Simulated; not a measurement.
# KCl: electron bands

Sylvite (KCl) (space group Fm3̄m, No. 225), a = 6.378 Å. The bands below were computed with PBE (a plane-wave cutoff of 420 eV and 6 × 6 × 6 k-points). Dots are the computed points. Zero is the top of the valence band.

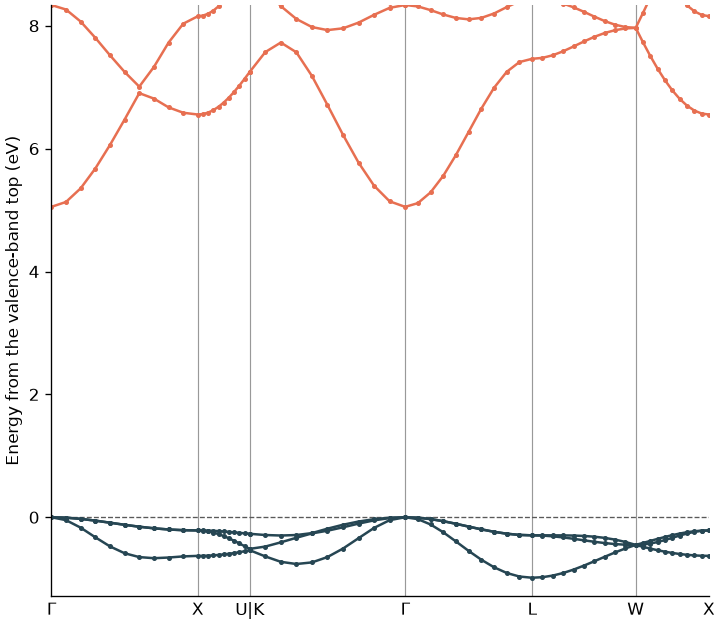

Both band edges lie at Γ on this path. The smallest gap on the path, 5.05 eV, is a vertical one to within 0.01 eV. The uppermost set of filled bands, three in number, spans 1.0 eV on these lines. PBE as a rule gives too small a gap, so the measured one is probably larger.

| point | highest filled (eV) | lowest empty (eV) | difference (eV) |
| --- | --- | --- | --- |
| Γ | 0.00 | 5.05 | 5.05 |
| X | −0.21 | 6.55 | 6.77 |
| U | −0.27 | 7.25 | 7.52 |
| K | −0.27 | 7.25 | 7.52 |
| L | −0.29 | 7.46 | 7.76 |
| W | −0.45 | 7.97 | 8.42 |

Measured cost: 6 s on 1 × NVIDIA H100 80GB HBM3 (shared by up to 6 runs) with 3 threads of AMD EPYC 7R13 (Zen 3), shared host (SCF and bands, PBE, KCl, 2 atoms, k-mesh 6×6×6, cutoff 420 eV).
